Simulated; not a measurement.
**SiGe2H7 (doublet): from a generated start to a stationary point**

Aim: relax a generated start of SiGe2H7 (doublet) and see which bonds hold.

Program: an electronic-structure code, Gaussian basis. Level of theory: UKS PBE0/def2-SVP. These are calculated values, not measurements.

2 further runs of the same task are left out: 2 that didn't finish.

## Step 1: Starting geometry

10 atoms, charge 0, spin multiplicity 2.

Atoms are counted from 1 here; the program's logs count them from 0.

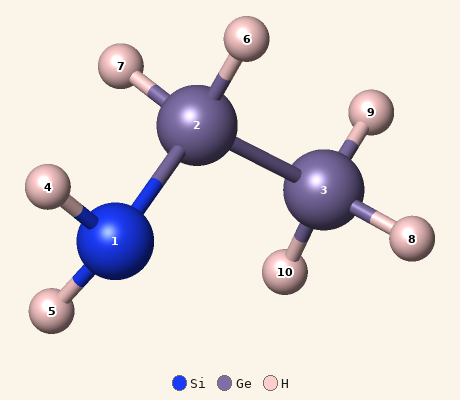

As it starts; silicon blue, germanium purple, hydrogen pink; atoms are numbered from 1 in the order of the file.

Coordinates:

```xyz
10
charge 0, multiplicity 2
Si    0.5410    0.5419    1.5348
Ge   -0.3126   -1.4171    0.5511
Ge    0.0586   -1.7536   -1.7791
H     0.1037    0.6411    2.9301
H     2.0071    0.4893    1.5378
H    -1.8059   -1.5455    0.7704
H     0.1748   -2.6583    1.2702
H    -0.5433   -0.6757   -2.6346
H    -0.4819   -3.0365   -2.3382
H     1.5126   -1.7539   -2.1575
```

The start is a generated structure. Sticks and bond lists go by distance. No spin-orbit coupling is included. 

## Step 2: The run

in.yaml

```yaml
crystal:
  periodic: [false, false, false]
  atoms:
    - {symbol: Si, position_ang: [0.540970, 0.541860, 1.534750]}
    - {symbol: Ge, position_ang: [-0.312590, -1.417130, 0.551060]}
    - {symbol: Ge, position_ang: [0.058570, -1.753650, -1.779060]}
    - {symbol: H, position_ang: [0.103660, 0.641120, 2.930120]}
    - {symbol: H, position_ang: [2.007090, 0.489330, 1.537810]}
    - {symbol: H, position_ang: [-1.805890, -1.545510, 0.770380]}
    - {symbol: H, position_ang: [0.174830, -2.658330, 1.270220]}
    - {symbol: H, position_ang: [-0.543270, -0.675670, -2.634600]}
    - {symbol: H, position_ang: [-0.481880, -3.036480, -2.338150]}
    - {symbol: H, position_ang: [1.512550, -1.753910, -2.157530]}
basis:
  gaussian: {orbitals: def2-SVP}
magnetization: {spin_polarized: true, initial_magnetization: 1}
hamiltonian: {xc: pbe0}
relax: {f_tol: 0.01, max_steps: 150}
```

Run with:

```sh
$ dft run in.yaml --threads 1 --pin off --events-out ev --progress --plain --max-ram 24576MiB --backend cuda --devices 0, --max-vram 18GiB
```

Output (excerpt; [...] marks lines left out):

```text
Functional definition: PBE0
  name "PBE0"
  cite "Adamo & Barone, J. Chem. Phys. 110, 6158 (1999) doi:10.1063/1.478522"
  cite "Perdew, Burke & Ernzerhof, Phys. Rev. Lett. 77, 3865 (1996) doi:10.1103/PhysRevLett.77.3865"
  parent pbe
[...]
1237 factors; integrals over basis functions are off by at most 3.6e-4 eV
[...]
mean field -120992.33069409 eV, -4446.3861414607 hartree, gradient 3.9e-5 eV, S^2 0.753236; 0 other end points of the search recorded, 0 dependent functions left out
[...]
reference -120992.33072652 eV, -4446.3861426522 hartree; 43, 42 occupied and 74, 75 virtual orbitals, 1237 factors
relax step   1: F+E_penalty+E_count = -120992.33069409 eV  Δ(F+E_penalty+E_count) = +0.000e0 eV  max|allowed force component| = 8.042e-1 eV/Å  Δτ_max = 0.0000 Å  (27 SCF iters, accepted)
[...]
relax step   4: F+E_penalty+E_count = -120992.52059940 eV  Δ(F+E_penalty+E_count) = -5.695e-3 eV  max|allowed force component| = 5.575e-2 eV/Å  Δτ_max = 0.0586 Å  (27 SCF iters, accepted)
[...]
relax step   7: F+E_penalty+E_count = -120992.52349645 eV  Δ(F+E_penalty+E_count) = -4.188e-4 eV  max|allowed force component| = 2.072e-2 eV/Å  Δτ_max = 0.0294 Å  (25 SCF iters, accepted)
[...]
relax step  10: F+E_penalty+E_count = -120992.52381553 eV  Δ(F+E_penalty+E_count) = -7.963e-5 eV  max|allowed force component| = 1.235e-2 eV/Å  Δτ_max = 0.0248 Å  (24 SCF iters, accepted)
[...]
relax step  13: F+E_penalty+E_count = -120992.52391302 eV  Δ(F+E_penalty+E_count) = -2.047e-5 eV  max|allowed force component| = 1.429e-3 eV/Å  Δτ_max = 0.0029 Å  (21 SCF iters, accepted)
1237 factors; integrals over basis functions are off by at most 3.7e-4 eV
[...]
mean field -120992.52391302 eV, -4446.3932421251 hartree, gradient 3.7e-5 eV, S^2 0.753652; 1 other end points of the search recorded, 0 dependent functions left out
[...]
reference -120992.52394497 eV, -4446.3932432995 hartree; 43, 42 occupied and 74, 75 virtual orbitals, 1237 factors
Total energy: -120992.52394497 eV, -4446.3932432995 hartree
Atom 0 at     0.511844     0.449765     1.482500 Å, force     0.000153     0.000706     0.000251 eV/Å
Atom 1 at    -0.404591    -1.552003     0.587581 Å, force     0.000608     0.000457     0.001429 eV/Å
Atom 2 at     0.102524    -1.724170    -1.779937 Å, force     0.000154     0.000124    -0.000482 eV/Å
Atom 3 at     0.199155     0.685094     2.927508 Å, force    -0.000887    -0.000678    -0.000240 eV/Å
Atom 4 at     1.985992     0.575334     1.254771 Å, force    -0.000159    -0.000598    -0.001087 eV/Å
Atom 5 at    -1.933765    -1.529298     0.786102 Å, force     0.000220    -0.000087    -0.000028 eV/Å
Atom 6 at     0.144268    -2.797472     1.321561 Å, force    -0.000071    -0.000126    -0.000164 eV/Å
Atom 7 at    -0.518493    -0.537615    -2.539463 Å, force     0.000211     0.000151    -0.000067 eV/Å
Atom 8 at    -0.460105    -3.035112    -2.360100 Å, force    -0.000257     0.000182     0.000181 eV/Å
Atom 9 at     1.627210    -1.702894    -1.995523 Å, force     0.000027    -0.000132     0.000208 eV/Å
Dipole moment:    -0.008901    -0.025367    -0.012472 e Å
```

Wall time 19 s (1 × NVIDIA H100 80GB HBM3 with 1 thread of AMD EPYC 7R13 (Zen 3), shared host); peak host memory 2.6 GiB.

Step by step:

| step | energy from step 1 (eV) | largest force component (eV/Å) |
| --- | --- | --- |
| 1 | 0.0000 | 0.8042 |
| 2 | -0.1655 | 0.1659 |
| 3 | -0.1842 | 0.0710 |
| 4 | -0.1899 | 0.0558 |
| 5 | -0.1918 | 0.0474 |
| 6 | -0.1924 | 0.0379 |
| 7 | -0.1928 | 0.0207 |
| 8 | -0.1930 | 0.0040 |
| 9 | -0.1930 | 0.0119 |
| 10 | -0.1931 | 0.0123 |
| 11 | -0.1932 | 0.0238 |
| 12 | -0.1932 | 0.0173 |
| 13 | -0.1932 | 0.0014 |

The force was under the threshold of 0.01 eV/Å already at step 8, but the program went on to step 13.

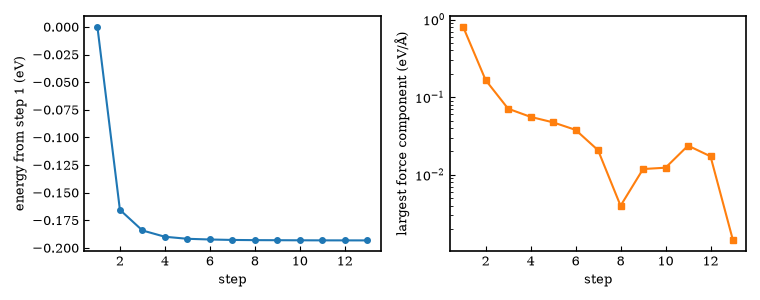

Energy and force, step by step.

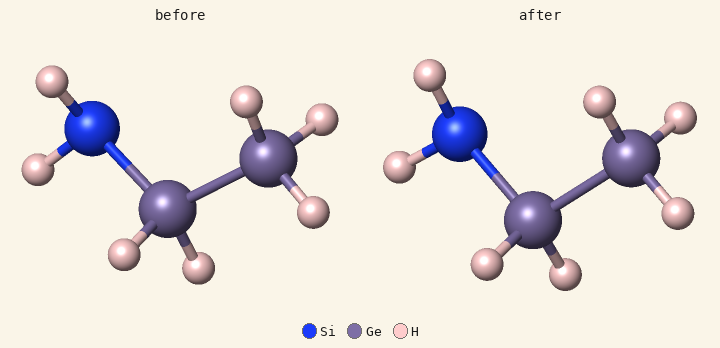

The geometry before (left) and after (right).

Close pairs (by a distance rule), those that changed most:

```
   bond  before (Å)  after (Å)  change (Å)
Ge2–Ge3       2.383      2.427      +0.044
 Ge3–H9       1.500      1.540      +0.040
Ge3–H10       1.502      1.540      +0.038
 Ge3–H8       1.502      1.540      +0.038
 Si1–H4       1.466      1.497      +0.031
 Ge2–H7       1.515      1.546      +0.031
 Si1–H5       1.467      1.497      +0.030
 Ge2–H6       1.515      1.542      +0.027
```

Mulliken charges at the end point, from the report:

```
atom  value (e)
 Si1       0.08
 Ge2       0.03
 Ge3       0.15
  H4      -0.03
  H5      -0.04
  H6      -0.03
  H7      -0.03
  H8      -0.04
  H9      -0.04
 H10      -0.05
```

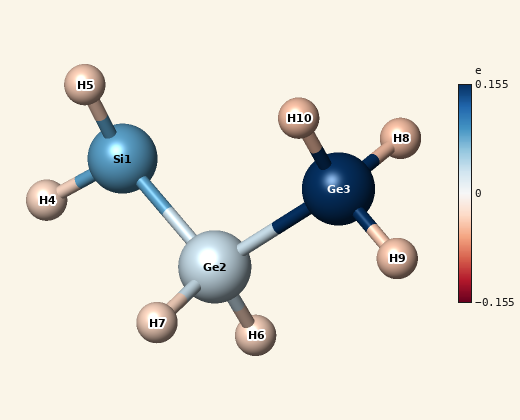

Mulliken charges at the end point, from the report, as colours on the atoms.

At the end: Bond lengths: Si1–Ge2 2.377 Å, Si1–H4 1.497 Å, Si1–H5 1.497 Å, Ge2–Ge3 2.427 Å, Ge2–H6 1.542 Å, Ge2–H7 1.546 Å, Ge3–H8 1.540 Å, Ge3–H9 1.540 Å, Ge3–H10 1.540 Å. Angles: Ge2–Si1–H4 114.5°, Ge2–Si1–H5 113.1°, H4–Si1–H5 109.8°, Si1–Ge2–Ge3 110.3°, Si1–Ge2–H6 108.8°, Si1–Ge2–H7 111.3°, Ge3–Ge2–H6 109.5°, Ge3–Ge2–H7 109.4°, H6–Ge2–H7 107.6°, Ge2–Ge3–H8 110.0°, Ge2–Ge3–H9 110.6°, Ge2–Ge3–H10 110.0°, H8–Ge3–H9 108.8°, H8–Ge3–H10 108.6°, H9–Ge3–H10 108.7°.

## Step 3: Summary of results

| quantity | value |
| --- | --- |
| steps | 13 |
| energy gained | 0.193 eV |
| shift from the start (rms) | 0.159 Å |
| total energy | -120992.5239 eV |
| dipole moment | 0.14 D |
| ⟨S²⟩ | 0.754 |

What this shows: The bonds of the start are those of the end. Ge2–Ge3 went from 2.383 to 2.427 Å. No vibrations were run, so this is a stationary point, not a proven minimum, and this spin need not be the ground state's.
